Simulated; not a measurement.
# Formation energy of Na_B in BP

Na on a B site (Na_B) in BP (F4̄3m), in a supercell of 54 atoms, by r²SCAN. Formation energies are given with chemical potentials of the pure elements. For B that is the B-rich limit. Other conditions shift all charge states alike, by an amount that depends on the compounds of Na too. Each straight piece belongs to one charge state, whose charge is the slope; dots mark the transition levels.

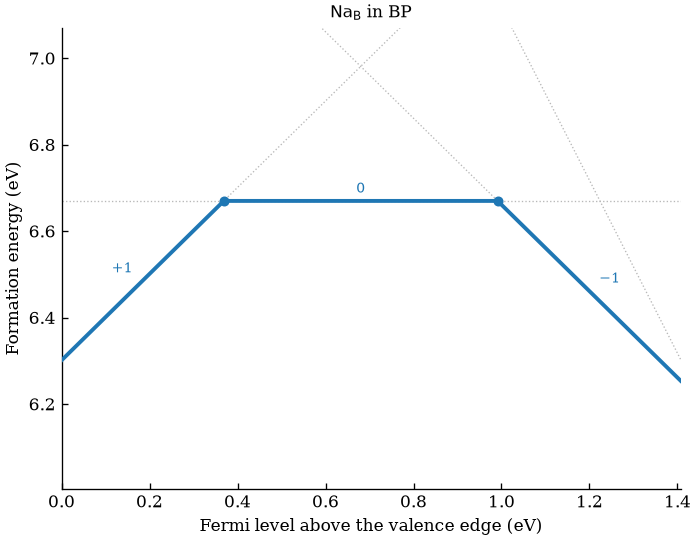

## Questions

1. Which charge state is the lowest with the Fermi level 0.3 eV above the valence edge, and what does the defect cost there?
2. Where is the level ε(+1/0)?
3. Does it act as a donor or an acceptor when the Fermi level is in the middle of the gap?

## Answers

1. +1, at 6.60 eV.
2. 0.37 eV above the valence edge, which is 1.04 eV below the conduction edge.
3. Neither: it is neutral there.

Charge states from +1 to −2 were run. The corrections for finite cell size reach 0.80 eV. The gap is 1.41 eV in r²SCAN, as a rule still less than the measured one. The chemical potential of Na is that of the pure element; where a compound with the host's elements holds it more firmly, the true limit is lower, which raises all these energies alike and leaves the levels alone.

Values given without a source come from calculations.

Measured cost of this study's runs, whether or not they are used above, all on 4 threads of Intel Xeon 6975P-C (Granite Rapids), shared host:

| run | level | formula | atoms | charge | k-mesh | cutoff | runs | wall time |
| --- | --- | --- | --- | --- | --- | --- | --- | --- |
| relaxation of atoms | r2SCAN | NaB26P27 | 54 | -2 to 0 | 2×2×2 | 500 eV | 2 | 1.8 to 3.7 min each |
| relaxation of atoms | r2SCAN, spin-polarised | NaB26P27 | 54 | -2 to +1 | 2×2×2 | 500 eV | 5 | 4.9 to 6.5 min each |
| relaxation of atoms | r2SCAN | BP | 2 | 0 | 6×6×6 | 500 eV | 1 | 0.62 s |
| SCF, from a saved state | r2SCAN | NaB26P27 | 54 | -2 to 0 | 2×2×2 | 500 eV | 7 | 9.2 to 21 s each |
| SCF and fields at the nuclei, from a saved state | r2SCAN, spin-polarised | NaB26P27 | 54 | -2 to +1 | 2×2×2 | 500 eV | 5 | 22 to 25 s each |
| SCF and bands | r2SCAN | BP | 2 | 0 | 6×6×6 | 500 eV | 1 | 0.97 s |
| place-levels (post-processing) | r2SCAN | NaB26P27 | 54 | 0 | – | – | 1 | 0.47 s |

Each time is that of one step. Some steps read the files of earlier runs, which need not all be listed here.
